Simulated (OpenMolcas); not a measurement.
## Run report: V⁴⁺, multiconfigurational calculation

- system: V⁴⁺, among 6 point charges of −1.1 e at 1.9 Å, trigonal antiprism (D3d), axial distortion 1.02, whose field is part of the energies.
- method: state-averaged CASSCF, active space 1 electron in the shell 3d, basis ANO-RCC-VDZP, DKH2 scalar Hamiltonian, spin-orbit coupling by RASSI with atomic mean-field integrals (OpenMolcas)

### Key numbers

- outcome: converged
- energy of the lowest spin-free term: −952.04605 hartree
- energy of the lowest spin-orbit level: −952.04645 hartree
- largest spread among components of a term: 0.0 cm⁻¹
- hardware: 1 thread of Intel Xeon @ 2.50GHz (Skylake/Cascade Lake), 12 GiB of memory available, shared host
- wall time: 2.1 s

### Notes

To bear in mind: point charges lack covalency, field too small at true ligand charges.

### Input file
```
&GATEWAY
Coord
1

V 0.0 0.0 0.0
Basis=ANO-RCC-VDZP
Group=XYZ
NoMove
AngMom=0.0 0.0 0.0
AMFI
XField
3 Angstrom 0
0.000000 1.572018 1.067127 -1.100000
1.361408 -0.786009 1.067127 -1.100000
1.361408 0.786009 -1.067127 -1.100000
&SEWARD
&RASSCF
FileOrb=start.orb
Symmetry=1
Spin=2
nActEl=1 0 0
Inactive=3 6
Ras2=5 0
CIRoot=5 5 1
SDav=5
CIMx=300
Iter=120 100
PrWF=0.3
OrbListing=Nothing
MaxOrb=0
>>> COPY $Project.JobIph JOB001
&RASSI
NrOfJobIphs=1 5
1 2 3 4 5
IphNames
JOB001
EJob
SpinOrbit
DIPRint=1.0
SOCoupling=1000.0
Subsets=2
Property=9
'ANGMOM' 1 'ANGMOM' 2 'ANGMOM' 3 'MLTPL  1' 1 'MLTPL  1' 2 'MLTPL  1' 3
'AMFI' 1 'AMFI' 2 'AMFI' 3
SOProperty=3
'ANGMOM' 1 'ANGMOM' 2 'ANGMOM' 3
```

The file start.orb holds starting orbitals from an earlier step. A driver script formed the levels outside the program, from RASSI's spin-orbit matrix and the active-space energies, averaged over the components of each term or state.

Launched with:
```bash
OMP_NUM_THREADS=1 MOLCAS_MEM=1689 MOLCAS_PROJECT=a pymolcas a.inp > a.log  # once for each step of the input, in one work folder
```

### Log (extracts)
```
--- SEWARD ---
Basis set label: V.ANO-RCC...5S4P2D1F.

      Electronic valence basis set:
      ------------------
      Associated Effective Charge  23.000000 au
      Associated Actual Charge     23.000000 au
      Nuclear Model: Point charge

      Shell  nPrim  nBasis  Cartesian Spherical Contaminant
         s      21       5        X
         p      15       4        X
         d      10       2                 X
         f       6       1                 X
                  Relativistic Douglas-Kroll-Hess integrals:
                    - DKH order of Hamiltonian: 2
                    - DKH order of Properties : 0
                  Atomic mean-field integrals
--- RASSCF ---
Wave function specifications:
      -----------------------------

      Number of closed shell electrons          18
      Number of electrons in active shells       1
      Max number of holes in RAS1 space          0
      Max nr of electrons in RAS3 space          0
      Number of inactive orbitals                9
      Number of active orbitals                  5
      Number of secondary orbitals              20
      Spin quantum number                      0.5
      State symmetry                             1
Orbital specifications:
      -----------------------

      Symmetry species                           1   2
                                                ag  au
      Frozen orbitals                            0   0
      Inactive orbitals                          3   6
      Active orbitals                            5   0
      RAS1 orbitals                              0   0
      RAS2 orbitals                              5   0
      RAS3 orbitals                              0   0
      Secondary orbitals                         7  13
      Deleted orbitals                           0   0
      Number of basis functions                 15  19
      Number of CSFs                             5
      Number of root(s) required                 5
      Iter CI   SX   CI       RASSCF       Energy    max ROT     max BLB   max BLB  Level Ln srch  Step   QN
          iter iter root      energy       change     param      element    value   shift minimum  type update
 Nr of preliminary CI iterations:   1
        1   1    6    0  -951.76699520    0.00E+00  -3.31E-01*   4  10 2 -5.30E-01*  0.06   0.00    SX    NO
        2   1    6    0  -952.03655137   -2.70E-01* -3.32E-02    6  12 2  7.62E-02*  0.21   0.00    SX    NO
        3   1    5    0  -952.03947099   -2.92E-03* -1.01E-02    1  10 2  5.14E-03*  0.18   0.00    SX    NO
        4   1    5    0  -952.03956036   -8.94E-05* -2.15E-03    6  12 2  1.91E-03*  0.19   0.00    SX    NO
        5   1    4    0  -952.03956429   -3.92E-06* -3.91E-04    4  10 2 -3.20E-04*  0.19   0.83    QN   YES
        6   1    3    0  -952.03956448   -1.89E-07* -8.31E-05    4   7 2  2.14E-05   0.19   1.00    QN   YES
        7   1    3    0  -952.03956448   -5.09E-10  -3.75E-05    6  10 1  6.41E-06   0.19   0.62    QN   YES
      Convergence after  7 iterations
        8   1    3    0  -952.03956448   -3.60E-10  -3.75E-05    6  12 2  3.64E-07   0.19   0.62    QN   YES
      Natural orbitals and occupation numbers for root  1
      sym 1:   0.000000   1.000000   0.000000  -0.000000  -0.000000
      Natural orbitals and occupation numbers for root  2
      sym 1:   0.000000   0.000000   1.000000   0.000000   0.000000
      Natural orbitals and occupation numbers for root  3
      sym 1:   0.000000  -0.000000   0.000000   1.000000   0.000000
::    RASSCF root number  1 Total energy:   -952.04605357
::    RASSCF root number  2 Total energy:   -952.04427554
::    RASSCF root number  3 Total energy:   -952.04427552
::    RASSCF root number  4 Total energy:   -952.03160889
::    RASSCF root number  5 Total energy:   -952.03160886
--- RASSI ---
SPIN-FREE ENERGIES:
  (Shifted by EMIN (a.u.) =       -952.0460535742)

 SF State       Relative EMIN(au)   Rel lowest level(eV)    D:o, cm**(-1)      L_eff

     1             0.0000000000        0.0000000000              0.0000         2.0
     2             0.0017780365        0.0483828382            390.2339         2.0
     3             0.0017780562        0.0483833746            390.2382         2.0
     4             0.0144446871        0.3930599588           3170.2424         2.0
     5             0.0144447108        0.3930606035           3170.2476         2.0
     Dipole printing threshold changed to   1.00000000E+00
Eigenvalues of complex Hamiltonian:
   -----------------------------------
  (Shifted by EMIN (a.u.) =       -952.0460535742)

 SO State       Relative EMIN(au)   Rel lowest level(eV)    D:o, cm**(-1)     J-value

     1            -0.0003946150        0.0000000000              0.0000         1.8
     2            -0.0003946150        0.0000000000              0.0000         1.8
     3             0.0012414188        0.0445187490            359.0679         1.4
     4             0.0012414188        0.0445187490            359.0679         1.4
     5             0.0024556957        0.0775609055            625.5709         1.8
     6             0.0024556957        0.0775609055            625.5709         1.8
     7             0.0144423136        0.4037333963           3256.3294         1.7
     8             0.0144423136        0.4037333963           3256.3294         1.7
     9             0.0147006774        0.4107638316           3313.0337         1.6
    10             0.0147006774        0.4107638316           3313.0337         1.6
Weights of the five most important spin-orbit-free states for each spin-orbit state.

 SO State  Total energy (au)           Spin-free states, spin, and weights
 -------------------------------------------------------------------------------------------------------
    1        -0.000395       1 0.5  0.8798    2 0.5  0.0568    3 0.5  0.0568    4 0.5  0.0033    5 0.5  0.0033
    2        -0.000395       1 0.5  0.8798    2 0.5  0.0568    3 0.5  0.0568    4 0.5  0.0033    5 0.5  0.0033
    3         0.001241       2 0.5  0.4947    3 0.5  0.4947    4 0.5  0.0053    5 0.5  0.0053    1 0.5  0.0000
    4         0.001241       2 0.5  0.4947    3 0.5  0.4947    4 0.5  0.0053    5 0.5  0.0053    1 0.5  0.0000
    5         0.002456       3 0.5  0.4414    2 0.5  0.4414    1 0.5  0.1160    5 0.5  0.0006    4 0.5  0.0006
    6         0.002456       3 0.5  0.4414    2 0.5  0.4414    1 0.5  0.1160    5 0.5  0.0006    4 0.5  0.0006
    7         0.014442       4 0.5  0.4948    5 0.5  0.4947    2 0.5  0.0053    3 0.5  0.0053    1 0.5  0.0000
    8         0.014442       4 0.5  0.4948    5 0.5  0.4947    2 0.5  0.0053    3 0.5  0.0053    1 0.5  0.0000
    9         0.014701       5 0.5  0.4962    4 0.5  0.4961    1 0.5  0.0042    3 0.5  0.0018    2 0.5  0.0018
   10         0.014701       5 0.5  0.4962    4 0.5  0.4961    1 0.5  0.0042    3 0.5  0.0018    2 0.5  0.0018
 -------------------------------------------------------------------------------------------------------
```

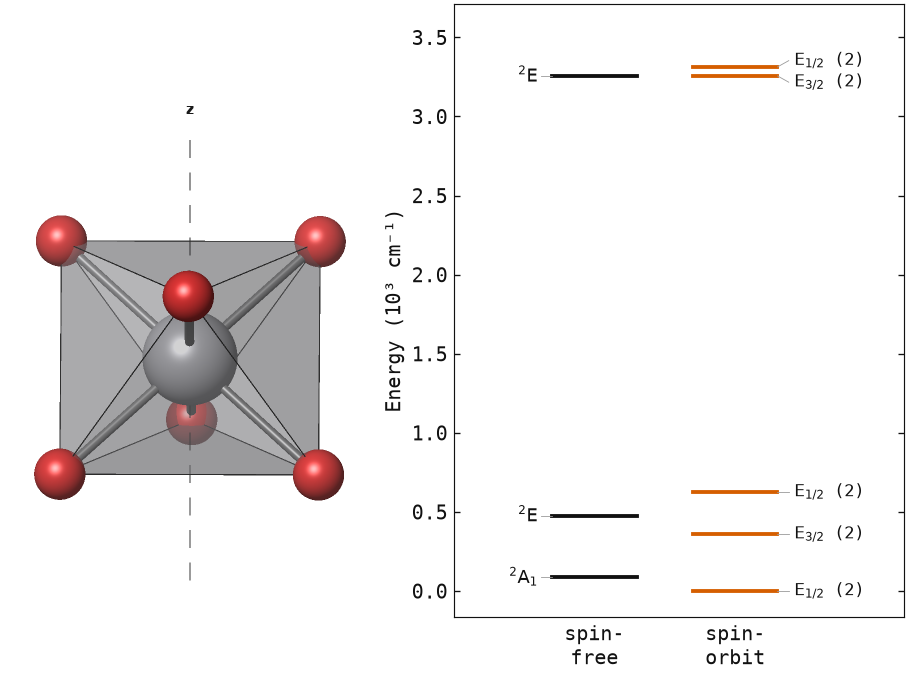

V⁴⁺ (3d) among 6 point charges of −1.1 e at 1.9 Å, arranged as: trigonal antiprism (D3d), axial distortion 1.02, with its levels. Labels give the representation in O, Td, D4 or D3 as the site allows (double group for half-integer spin) where it could be assigned and, in brackets, the degeneracy; spin-free states, where drawn, share the zero of the spin-orbit levels. The ground level is E₁/₂, a Kramers doublet, 100 % from states of spin multiplicity 2. Its principal g values are 0.47, 0.47 and 1.51, easy-axis. The next level lies at 359 cm⁻¹ (E₃/₂). The lowest spin-free state is ²A₁, from the free-ion D term; of the same spin there follow at 390 cm⁻¹ (²E) and 3,170 cm⁻¹ (²E) above it.
